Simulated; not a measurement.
# CH₇BN₂: inputs that go wrong

Aim: try 3 inputs for CH₇BN₂ as typed, read how each ends, and find what has to change.

Computed with an electronic-structure code, Gaussian basis. Level: the settings change from run to run.

## 1. The molecule

An earlier PBE0-D4 in a triple-zeta def2 set relaxation fixed the geometry.

SMILES `CNBN`, 11 atoms, charge 0, spin multiplicity 1.

Atoms are counted from 1 here; the program's logs count them from 0.

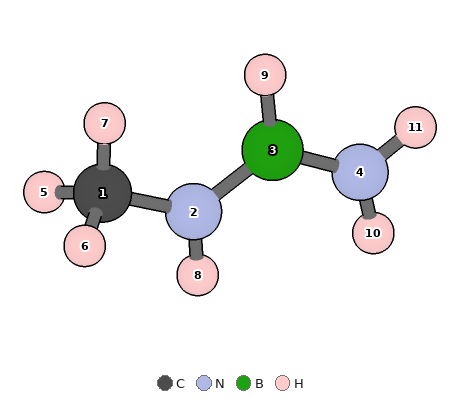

The structure; carbon dark grey, nitrogen light blue, boron green, hydrogen pink; atoms are numbered from 1 in the order of the file.

## 2. Try 1

File in.yaml:

```yaml
crystal:
  periodic: [false, false, false]
  atoms:
    - {symbol: C, position_ang: [-2.412895, 3.068683, 0.666340]}
    - {symbol: N, position_ang: [-1.518590, 0.328488, 0.437544]}
    - {symbol: B, position_ang: [1.372120, -1.323659, -0.326855]}
    - {symbol: N, position_ang: [2.114909, -3.917546, -1.275837]}
    - {symbol: H, position_ang: [-3.129503, 4.383276, -2.115941]}
    - {symbol: H, position_ang: [-4.272012, 3.120809, 2.441478]}
    - {symbol: H, position_ang: [-0.465022, 4.380351, 2.058961]}
    - {symbol: H, position_ang: [-2.166530, -0.861951, -1.218327]}
    - {symbol: H, position_ang: [3.575602, 0.507883, 1.705678]}
    - {symbol: H, position_ang: [1.226424, -5.196448, -2.030814]}
    - {symbol: H, position_ang: [4.815529, -4.598358, -0.551452]}
basis:
  gaussian: {orbitals: def2-TZVP}
magnetization: {spin_polarized: true, initial_magnetization: 0}
hamiltonian: {xc: {name: revPBE0}, dispersion: d4}
scf: {lower_state_search: full}
```

The run is started by

```bash
$ dft run in.yaml --threads 2 --pin off --events-out ev --progress --plain --max-ram 4352MiB
```

What it wrote:

```text
Functional definition: revPBE0
  name "revPBE0"
  cite "Zhang & Yang, Phys. Rev. Lett. 80, 890 (1998) doi:10.1103/PhysRevLett.80.890"
  cite "Adamo & Barone, J. Chem. Phys. 110, 6158 (1999) doi:10.1063/1.478522"
  cite "Perdew, Burke & Ernzerhof, Phys. Rev. Lett. 77, 3865 (1996) doi:10.1103/PhysRevLett.77.3865"
  parameter a = 0.25
  parameter kappa = 1.245
  parameter beta = 0.06672455060314922
  exchange = (1 - a)*pbe_x(kappa = kappa, mu = beta*pi^2/3) + a*exact_x
  correlation = pbe_c(beta = beta)
967 factors; their error is unknown
mean field evaluation 1: about -4698.3725 eV, gradient 8.9e1 eV
mean field evaluation 2: about -4154.0284 eV, gradient 1.3e2 eV
mean field evaluation 4: about -4631.6611 eV, gradient 9.8e1 eV
mean field evaluation 8: about -4749.3061 eV, gradient 1.7e1 eV
mean field evaluation 16: about -4760.0856 eV, gradient 3.8e0 eV
mean field evaluation 32: about -4768.2826 eV, gradient 1.7e-3 eV
mean field evaluation 64: about -4768.8849 eV, gradient 2.4e-2 eV
mean field evaluation 96: about -4765.1019 eV, gradient 1.3e1 eV
mean field evaluation 128: about -4768.8736 eV, gradient 7.5e-2 eV
mean field evaluation 160: about -4768.2580 eV, gradient 1.1e0 eV
mean field evaluation 192: about -4768.6036 eV, gradient 8.4e-1 eV
mean field evaluation 224: about -4740.8488 eV, gradient 2.9e1 eV
mean field evaluation 256: about -4751.3777 eV, gradient 1.5e1 eV
mean field evaluation 288: about -4767.3287 eV, gradient 4.1e-1 eV
Error: SIGTERM received: run cancelled behind 297 evaluations of the mean field
```

Run time: 91 s. Hardware: 2 threads of Arm Neoverse V1, shared host.

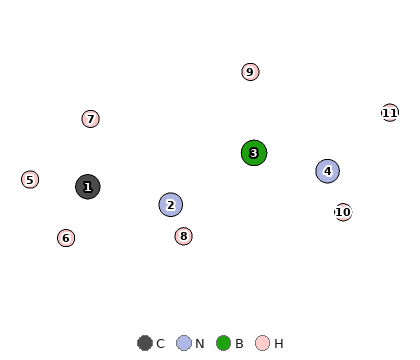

The geometry of this input.

What is wrong: Time ran out. The geometry is stretched to more than twice its size. The shortest distance is 1.73 Å (N4–H10), against 1.00 Å in the relaxed molecule. Its coordinates are also moved off the relaxed structure. Fix: use the relaxed coordinates.

## 3. Try 2

File in.yaml:

```yaml
crystal:
  periodic: [false, false, false]
  atoms:
    - {symbol: C, position_ang: [-0.539200, 0.079663, 0.202287]}
    - {symbol: N, position_ang: [-0.539200, 0.079663, -0.097713]}
    - {symbol: B, position_ang: [0.769178, -0.421893, 0.029627]}
    - {symbol: N, position_ang: [1.134567, -1.724747, -0.372091]}
    - {symbol: H, position_ang: [-1.363927, 1.971520, -0.556369]}
    - {symbol: H, position_ang: [-1.755548, 1.363355, 1.060761]}
    - {symbol: H, position_ang: [-0.127048, 1.943709, 0.703059]}
    - {symbol: H, position_ang: [-1.266702, -0.496427, -0.490094]}
    - {symbol: H, position_ang: [1.611956, 0.291425, 0.501346]}
    - {symbol: H, position_ang: [0.504799, -2.395281, -0.776255]}
    - {symbol: H, position_ang: [2.072552, -2.064019, -0.273103]}
basis:
  gaussian: {orbitals: aug-cc-pVDZ}
hamiltonian: {xc: {name: SVWN5}}
output: {forces: true}
```

Launched as before.

What it wrote, shortened:

```text
Functional definition: SVWN5
  name "SVWN5"
  cite "Dirac, Proc. Camb. Phil. Soc. 26, 376 (1930) doi:10.1017/S0305004100016108"
  cite "Slater, Phys. Rev. 81, 385 (1951) doi:10.1103/PhysRev.81.385"
  cite "Vosko, Wilk & Nusair, Can. J. Phys. 58, 1200 (1980) doi:10.1139/p80-159"
[...]
1353 factors; their error is unknown
[...]
a density is far from that of the atoms, so the factors are made again for it
1569 factors; integrals over basis functions are off by at most 7.4e-4 eV
mean field -4244.26721587 eV, -155.9739433157 hartree, gradient 1.3e-5 eV, S^2 0.000000; 0 other end points of the search recorded, 0 dependent functions left out
[...]
reference -4244.26730144 eV, -155.9739464604 hartree; 16, 16 occupied and 139, 139 virtual orbitals, 1569 factors
Total energy: -4244.26730144 eV, -155.9739464604 hartree
Atom 0 at    -0.539200     0.079663     0.202287 Å, force     2.169711     2.701864  3612.276932 eV/Å
Atom 1 at    -0.539200     0.079663    -0.097713 Å, force    -0.256570    11.619601 -3600.698908 eV/Å
Atom 2 at     0.769178    -0.421893     0.029627 Å, force    16.273790    -5.455610     0.858187 eV/Å
Atom 3 at     1.134567    -1.724747    -0.372091 Å, force    -2.362592     1.347191    -0.144123 eV/Å
Atom 4 at    -1.363927     1.971520    -0.556369 Å, force     1.994323    -0.168433    -1.137984 eV/Å
Atom 5 at    -1.755548     1.363355     1.060761 Å, force     0.782015    -1.081773     1.736882 eV/Å
Atom 6 at    -0.127048     1.943709     0.703059 Å, force    -2.564364     0.398183    -1.667152 eV/Å
Atom 7 at    -1.266702    -0.496427    -0.490094 Å, force   -15.088838    -9.563524   -10.913421 eV/Å
Atom 8 at     1.611956     0.291425     0.501346 Å, force    -0.999726     0.593156    -0.252567 eV/Å
Atom 9 at     0.504799    -2.395281    -0.776255 Å, force    -0.704904    -0.479070    -0.453458 eV/Å
Atom 10 at     2.072552    -2.064019    -0.273103 Å, force     0.757154     0.088415     0.395612 eV/Å
Dipole moment:     1.085202    -0.796345    -0.022632 e Å
```

Wall time 8.6 s (2 threads of Arm Neoverse V1, shared host).

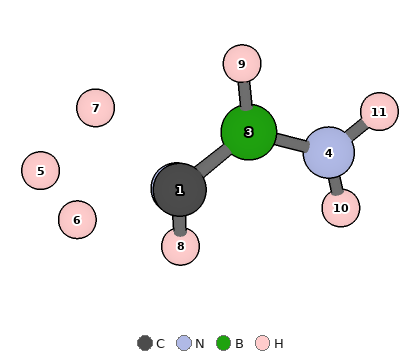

The geometry of this input.

What is wrong: It ended without an error, which proves nothing about the input. One atom was put on top of another. The shortest distance is 0.30 Å (C1–N2), against 1.00 Å in the relaxed molecule. Its energy is no property of the relaxed molecule. To mend it, restore the atom's position.

## 4. Try 3

File in.yaml:

```yaml
crystal:
  periodic: [false, false, false]
  atoms:
    - {symbol: C, position_ang: [-0.975326, 1.395698, 0.291533]}
    - {symbol: N, position_ang: [-0.539200, 0.079663, -0.097713]}
    - {symbol: B, position_ang: [0.769178, -0.421893, 0.029627]}
    - {symbol: D, position_ang: [1.134567, -1.724747, -0.372091]}
    - {symbol: H, position_ang: [-1.363927, 1.971520, -0.556369]}
    - {symbol: H, position_ang: [-1.755548, 1.363355, 1.060761]}
    - {symbol: H, position_ang: [-0.127048, 1.943709, 0.703059]}
    - {symbol: H, position_ang: [-1.266702, -0.496427, -0.490094]}
    - {symbol: H, position_ang: [1.611956, 0.291425, 0.501346]}
    - {symbol: H, position_ang: [0.504799, -2.395281, -0.776255]}
    - {symbol: H, position_ang: [2.072552, -2.064019, -0.273103]}
basis:
  gaussian: {orbitals: def2-mTZVP}
magnetization: {spin_polarized: true, initial_magnetization: 2}
hamiltonian: {xc: {name: RPBE}, dispersion: d3bjatm}
```

The command is unchanged.

What it wrote:

```text
Error: YAML parse error: error: line 7 column 16: `D` is not an element symbol (H … Og, case-exact)
 --> <input>:7:16
  |
5 |     - {symbol: N, position_ang: [-0.539200, 0.079663, -0.097713]}
6 |     - {symbol: B, position_ang: [0.769178, -0.421893, 0.029627]}
7 |     - {symbol: D, position_ang: [1.134567, -1.724747, -0.372091]}
  |                ^ `D` is not an element symbol (H … Og, case-exact)
8 |     - {symbol: H, position_ang: [-1.363927, 1.971520, -0.556369]}
9 |     - {symbol: H, position_ang: [-1.755548, 1.363355, 1.060761]}
  |
```

Run time: 0.05 s. Hardware: 2 threads of Arm Neoverse V1, shared host.

**Diagnosis.** Refused before any calculation. An element symbol is wrong. It also asks for charge 0 and multiplicity 3, another species or state than the molecule above. To mend it, correct the symbol, and set charge and spin to those of the species named.

## 5. How the tries ended

| try | level | ended | cause | time |
| --- | --- | --- | --- | --- |
| 1 | revPBE0/def2-TZVP | timeout | the geometry is stretched to more than twice its size | 91 s |
| 2 | SVWN5/aug-cc-pVDZ | converged | one atom was put on top of another | 8.6 s |
| 3 | RPBE/def2-mTZVP | refused | an element symbol is wrong | 0.05 s |

In words: 1 timeout, 1 converged, 1 refused. A refusal costs next to no computing time. The dangerous case is the input that converges on a wrong geometry, charge, spin, basis or grid: often only a look at the input shows it.
